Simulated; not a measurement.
# Al: trial inputs

Aim: change settings of a sound input for Al at random, sound and unsound, see how each run ends, and step back from each failure until it runs.

This is Al in the bcc structure; at room conditions it is fcc.

Program: an electronic-structure code. Level of theory: DFT PBE, scalar-relativistic, plane waves, PAW for the reference; the trials change it, as their inputs show. These are calculated values, not measurements.

25 further runs of the same task are left out: 2 for a known fault of the program, 8 that didn't finish, 15 set aside as unsound or not needed.

## (1) Starting point

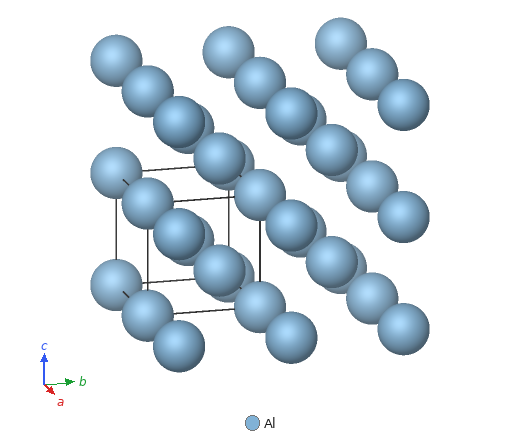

The starting structure, seen slightly off an axis (aluminium light blue). 2×2×2 cells are drawn. Atoms on the faces are drawn again on the opposite ones. The cell drawn here is the conventional one.

Coordinates:

```
Al
1.0
    -1.59122    1.59122    1.59122
     1.59122   -1.59122    1.59122
     1.59122    1.59122   -1.59122
Al
1
Direct
  0.00000 0.00000 0.00000
```

The structure comes from the Materials Project (structure only); it is used as listed.

## (2) The reference input

input.yaml

```yaml
crystal:
  lattice:
    - [-1.59121869, 1.59121869, 1.59121869]
    - [1.59121869, -1.59121869, 1.59121869]
    - [1.59121869, 1.59121869, -1.59121869]
  atoms:
    - { symbol: Al, position: [0.0, 0.0, 0.0] }
basis:
  ecutwfc: 420
kpoints:
  mp_grid: { grid: [10, 10, 10] }
hamiltonian:
  xc: pbe
scf:
  occupations: { method: gaussian, width: 0.1 }
output:
  forces: true
  stress: true
  eigenvalues: true
```

Its results, from an earlier run: -537.4113 eV/atom at zero smearing, pressure 4.32 GPa, largest force 0.000 eV/Å, no gap on the mesh, in 6 SCF cycles and 0.81 s.

The inputs are trials, many of them unsound on purpose. Their numbers show the effect of the settings and aren't properties of the material. Energies are extrapolated to zero smearing. Many trials also carry a cap on SCF cycles, which stays when other changes are undone.

## (3) Trial 1

Changes to input.yaml since step 2:

```diff
@@ -12,3 +12,3 @@
 hamiltonian:
-  xc: pbe
+  xc: pw92
 scf:
```

Launch:

```console
> dft run input.yaml --threads 1 --pin off --max-ram 1331MiB --backend cpu --events-out ev --progress --plain --runs-dir out
```

The log of the run, cut to the lines that bear on the results:

```text
Warning: RAYON_NUM_THREADS=1 ignored (pool sized by the plan → 1); use --threads N
[...]
Pseudopotentials: kind: paw
Pseudopotential: Al, paw, valence charge 3, recommended cutoff 420 eV (normal), Al.paw
Functional definition: SPW92
[...]
Crystal: 1 atoms, lattice volume = 16.116 Å³
Basis set: ecut = 420 eV, 321 PW (Γ)
Bands: 6, of which v1, the nominal top of the filled ones, is band 2 counted from 1 (1 counted from 0)
Symmetry: 48 space group operations
Space group: Im-3m (ITA 229), of the structure as read, at distance tolerance 2.5e-5 Å
k-points: 47 of 1000
[...]
SCF iter   1: F=—  HF=-512.794271 eV  |F-HF|=—  |Δ(HF+E_count)|=         —  Δρ=3.35e-3  dr2=1.78e-3  ethr=1.77e-3  ⟨swp⟩=4.7  Hψ=2520  notcnv=0
[...]
SCF iter   6: F=-512.793558 eV  HF=-512.793558 eV  |F-HF|=2.27e-13  |Δ(HF+E_count)|=  2.27e-13  Δρ=8.16e-9  dr2=9.88e-15  ethr=1.00e-12  ⟨swp⟩=2.5  Hψ=981  notcnv=0
[...]
SCF converged after 6 iterations
Free energy (F): -512.793558 eV
[...]
E sigma→0 (E₀):  -512.792574 eV
Entropy (-TS):   -0.001967 eV (-1.967 meV/atom)
Fermi energy:    7.953729 eV
[...]
--- Forces (eV/Å), atoms counted from 1 ---
  atom   1  Al     0.00000000     0.00000000     0.00000000
[...]
--- Stress (GPa, compression-positive) ---
        0.912041       0.000000      -0.000000
       -0.000000       0.912041      -0.000000
        0.000000       0.000000       0.912041
  P = ⅓ Tr σ = 0.9120 GPa (9.120 kbar)
--- Band table (eV; the first three rows and the last of 47) ---
  k-point 0: bands = ["-3.2729", "21.1799", "21.1799", "21.1799", "22.7581", "22.7581"]
[...]
```

Run time: 1.9 s. Hardware: 1 thread of an Arm CPU, shared host; peak memory 0.23 GiB.

The run converges in 6 SCF iterations on 47 irreducible k-points: pressure 0.91 GPa, no gap on the mesh.

## (4) Trial 2

Changes to input.yaml since step 2:

```diff
@@ -10,3 +10,3 @@
 kpoints:
-  mp_grid: { grid: [10, 10, 10] }
+  mp_grid: { kspacing: 1.3 }
 hamiltonian:
@@ -14,3 +14,4 @@
 scf:
-  occupations: { method: gaussian, width: 0.1 }
+  occupations: { method: gaussian, width: 0.019 }
+  max_iter: 100
 output:
```

Launch:

```console
> dft run input.yaml --threads 1 --pin off --max-ram 1331MiB --backend cpu --events-out ev --progress --plain --runs-dir out
```

The log of the run, cut to the lines that bear on the results:

```text
Warning: RAYON_NUM_THREADS=1 ignored (pool sized by the plan → 1); use --threads N
[...]
Pseudopotentials: kind: paw
Pseudopotential: Al, paw, valence charge 3, recommended cutoff 420 eV (normal), Al.paw
Functional definition: PBE
[...]
Crystal: 1 atoms, lattice volume = 16.116 Å³
Basis set: ecut = 420 eV, 321 PW (Γ), exchange–correlation on 40×40×40 points (8 copies of the dense FFT grid, shifted against one another)
Bands: 6, of which v1, the nominal top of the filled ones, is band 2 counted from 1 (1 counted from 0)
Symmetry: 48 space group operations
Space group: Im-3m (ITA 229), of the structure as read, at distance tolerance 2.5e-5 Å
k-points: 4 of 27
[...]
SCF iter   1: F=—  HF=-537.242185 eV  |F-HF|=—  |Δ(HF+E_count)|=         —  Δρ=1.31e-3  dr2=2.95e-4  ethr=1.77e-3  ⟨swp⟩=4.5  Hψ=210  notcnv=0
[...]
SCF iter   6: F=-537.242205 eV  HF=-537.242205 eV  |F-HF|=3.41e-13  |Δ(HF+E_count)|=  1.14e-13  Δρ=5.23e-9  dr2=1.48e-15  ethr=1.00e-12  ⟨swp⟩=3.0  Hψ=98  notcnv=0
[...]
SCF converged after 6 iterations
Free energy (F): -537.242205 eV
[...]
E sigma→0 (E₀):  -537.240796 eV
Entropy (-TS):   -0.002819 eV (-2.819 meV/atom)
Fermi energy:    7.052617 eV
[...]
--- Forces (eV/Å), atoms counted from 1 ---
  atom   1  Al    -0.00000000     0.00000000    -0.00000000
[...]
--- Stress (GPa, compression-positive) ---
        3.858448       0.000000       0.000000
       -0.000000       3.858448      -0.000000
        0.000000      -0.000000       3.858448
  P = ⅓ Tr σ = 3.8584 GPa (38.584 kbar)
--- Band table (eV) ---
  k-point 0: bands = ["-3.0936", "21.4911", "21.4911", "21.4911", "23.2479", "23.2479"]
[...]
```

Wall time 0.98 s (1 thread of an Arm CPU, shared host); peak memory 0.22 GiB.

The run converges in 6 SCF iterations on 4 irreducible k-points: energy 170 meV per atom above the reference, pressure 3.86 GPa, no gap on the mesh.

## (5) Trial 3

Changes to input.yaml since step 2:

```diff
@@ -13,4 +13,7 @@
   xc: pbe
+  hubbard: { sites: [{ species: Al, l: p, u_eff: 3.0, u: 4.0 }] }
 scf:
   occupations: { method: gaussian, width: 0.1 }
+  convergence: { dr2_threshold: "1e-13 eV" }
+  max_iter: 62
 output:
@@ -19 +22,2 @@
   eigenvalues: true
+accuracy: normal
```

Launch:

```console
> dft run input.yaml --threads 1 --pin off --max-ram 1331MiB --backend cpu --events-out ev --progress --plain --runs-dir out
```

The log of the run:

```text
Error: YAML parse error: error: line 23 column 1: unknown variant `normal`, expected one of low, medium, high
  --> <input>:23:1
   |
21 |   stress: true
22 |   eigenvalues: true
23 | accuracy: normal
   | ^ unknown variant `normal`, expected one of low, medium, high
```

Wall time 0.04 s (1 thread, shared host); peak memory 0.05 GiB.

The program refuses the input.

## (6) Trial 3, with the grid and accuracy keys set back

Changes to input.yaml since step 5:

```diff
@@ -22,2 +22 @@
   eigenvalues: true
-accuracy: normal
```

Launch:

```console
> dft run input.yaml --threads 1 --pin off --max-ram 1331MiB --backend cpu --events-out ev --progress --plain --runs-dir out
```

The log of the run:

```text
Error: inconsistent input (hamiltonian.hubbard.sites[].u_eff, hamiltonian.hubbard.sites[].u, hamiltonian.hubbard.sites[].exx): hamiltonian.hubbard: set exactly one of `u_eff:` (Dudarev), `u:`/`j:` (Liechtenstein), or `exx:` (on-site exact exchange) on an entry
```

Run time: 0.12 s. Hardware: 1 thread, shared host; peak memory 0.06 GiB.

The program refuses the input.

## (7) Trial 3, with the Hubbard term set back

Changes to input.yaml since step 6:

```diff
@@ -13,3 +13,2 @@
   xc: pbe
-  hubbard: { sites: [{ species: Al, l: p, u_eff: 3.0, u: 4.0 }] }
 scf:
```

Launch:

```console
> dft run input.yaml --threads 1 --pin off --max-ram 1331MiB --backend cpu --events-out ev --progress --plain --runs-dir out
```

The log of the run, cut to the lines that bear on the results:

```text
[...]
SCF converged after 6 iterations
Free energy (F): -537.412226 eV
[...]
E sigma→0 (E₀):  -537.411293 eV
Entropy (-TS):   -0.001867 eV (-1.867 meV/atom)
Fermi energy:    8.157949 eV
[...]
--- Forces (eV/Å), atoms counted from 1 ---
  atom   1  Al    -0.00000000     0.00000000     0.00000000
[...]
--- Stress (GPa, compression-positive) ---
        4.322156       0.000000       0.000000
       -0.000000       4.322156      -0.000000
        0.000000       0.000000       4.322156
  P = ⅓ Tr σ = 4.3222 GPa (43.222 kbar)
--- Band table (eV; the first three rows and the last of 47) ---
  k-point 0: bands = ["-3.0959", "21.4882", "21.4882", "21.4882", "23.2511", "23.2511"]
[...]
```

Wall time 1.5 s (1 thread of an Arm CPU, shared host); peak memory 0.23 GiB.

The run converges in 6 SCF iterations on 47 irreducible k-points: the reference's energy to 0.01 meV per atom, pressure 4.32 GPa, no gap on the mesh.

## (8) Trial 4

input.yaml

```yaml
crystal:
  lattice:
    - [-1.5965051697, 1.5965051697, 1.5965051697]
    - [1.5965051697, -1.5965051697, 1.5965051697]
    - [1.5965051697, 1.5965051697, -1.5965051697]
  atoms:
    - { symbol: Al, position: [0.0, 0.0, 0.0] }
basis:
  ecutwfc: 420
kpoints:
  mp_grid: { kspacing: 0.32 }
hamiltonian:
  xc: pbe
scf:
  occupations: { method: gaussian, width: 0.1 }
output:
  forces: true
  stress: true
  eigenvalues: true
```

Launch:

```console
> dft run input.yaml --threads 1 --pin off --max-ram 1331MiB --backend cpu --events-out ev --progress --plain --runs-dir out
```

The log of the run, cut to the lines that bear on the results:

```text
[...]
SCF converged after 6 iterations
Free energy (F): -537.396314 eV
[...]
E sigma→0 (E₀):  -537.395731 eV
Entropy (-TS):   -0.001168 eV (-1.168 meV/atom)
Fermi energy:    8.130414 eV
[...]
--- Forces (eV/Å), atoms counted from 1 ---
  atom   1  Al    -0.00000000     0.00000000    -0.00000000
[...]
--- Stress (GPa, compression-positive) ---
        3.025989       0.000000       0.000000
        0.000000       3.025989       0.000000
       -0.000000      -0.000000       3.025989
  P = ⅓ Tr σ = 3.0260 GPa (30.260 kbar)
--- Band table (eV; the first three rows and the last of 35) ---
  k-point 0: bands = ["-3.1316", "21.3228", "21.3228", "21.3228", "22.9947", "22.9947"]
[...]
```

Run time: 1.7 s. Hardware: 1 thread of an Arm CPU, shared host; peak memory 0.23 GiB.

The run converges in 6 SCF iterations on 35 irreducible k-points: energy 15.6 meV per atom above the reference, pressure 3.03 GPa, no gap on the mesh.

## (9) Trial 5

Changes to input.yaml since step 2:

```diff
@@ -6,7 +6,9 @@
   atoms:
-    - { symbol: Al, position: [0.0, 0.0, 0.0] }
+    - { symbol: Al, position: [0.048, 0.623, 0.236] }
 basis:
   ecutwfc: 420
+  ecutrho_ratio: 2.5
 kpoints:
   mp_grid: { grid: [10, 10, 10] }
+  band_path: { path: [[0, 0, 0], [0.5, 0, 0], [0.5, 0.5, 0.5]], npoints: 4 }
 hamiltonian:
@@ -15,2 +17,3 @@
   occupations: { method: gaussian, width: 0.1 }
+  max_iter: 52
 output:
```

Launch:

```console
> dft run input.yaml --threads 1 --pin off --max-ram 1331MiB --backend cpu --events-out ev --progress --plain --runs-dir out
```

The log of the run:

```text
Error: YAML parse error: error: line 10 column 18: invalid u32
  --> <input>:10:18
   |
 8 | basis:
 9 |   ecutwfc: 420
10 |   ecutrho_ratio: 2.5
   |                  ^ invalid u32
11 | kpoints:
12 |   mp_grid: { grid: [10, 10, 10] }
   |
```

Wall time 0.04 s (1 thread, shared host); peak memory 0.05 GiB.

The program refuses the input.

## (10) Trial 5, with the density cutoff set back

Changes to input.yaml since step 9:

```diff
@@ -9,3 +9,2 @@
   ecutwfc: 420
-  ecutrho_ratio: 2.5
 kpoints:
```

Launch:

```console
> dft run input.yaml --threads 1 --pin off --max-ram 1331MiB --backend cpu --events-out ev --progress --plain --runs-dir out
```

The log of the run, cut to the lines that bear on the results:

```text
Warning: RAYON_NUM_THREADS=1 ignored (pool sized by the plan → 1); use --threads N
[...]
Pseudopotentials: kind: paw
Pseudopotential: Al, paw, valence charge 3, recommended cutoff 420 eV (normal), Al.paw
Functional definition: PBE
[...]
Crystal: 1 atoms, lattice volume = 16.116 Å³
Basis set: ecut = 420 eV, 321 PW (Γ), exchange–correlation on 40×40×40 points (8 copies of the dense FFT grid, shifted against one another)
Bands: 6, of which v1, the nominal top of the filled ones, is band 2 counted from 1 (1 counted from 0)
Symmetry: 48 space group operations
Space group: Im-3m (ITA 229), of the structure as read, at distance tolerance 2.5e-5 Å
k-points: 47 of 1000
[...]
SCF iter   1: F=—  HF=-537.412212 eV  |F-HF|=—  |Δ(HF+E_count)|=         —  Δρ=4.07e-4  dr2=7.08e-6  ethr=1.77e-3  ⟨swp⟩=4.6  Hψ=2458  notcnv=0
[...]
SCF iter   6: F=-537.412226 eV  HF=-537.412226 eV  |F-HF|=1.14e-13  |Δ(HF+E_count)|=  1.25e-12  Δρ=1.01e-8  dr2=1.60e-14  ethr=1.00e-12  ⟨swp⟩=2.1  Hψ=957  notcnv=0
[...]
NSCF: frozen V_eff on 9 k-points
SCF converged after 6 iterations
Free energy (F): -537.412226 eV
[...]
E sigma→0 (E₀):  -537.411293 eV
Entropy (-TS):   -0.001867 eV (-1.867 meV/atom)
Fermi energy:    8.157949 eV
[...]
--- Forces (eV/Å), atoms counted from 1 ---
  atom   1  Al    -0.00000000     0.00000000    -0.00000000
[...]
--- Stress (GPa, compression-positive) ---
        4.322156      -0.000000      -0.000000
       -0.000000       4.322156      -0.000000
        0.000000      -0.000000       4.322156
  P = ⅓ Tr σ = 4.3222 GPa (43.222 kbar)
--- Band table (eV; the first three rows and the last of 47) ---
  k-point 0: bands = ["-3.0959", "21.4882", "21.4882", "21.4882", "23.2511", "23.2511"]
[...]
```

It took 2.6 s on 1 thread of an Arm CPU, shared host; peak memory 0.23 GiB.

The run converges in 6 SCF iterations on 47 irreducible k-points: the reference's energy to 0.01 meV per atom, pressure 4.32 GPa, no gap on the mesh.

(Part 1 of 2 ends here.)
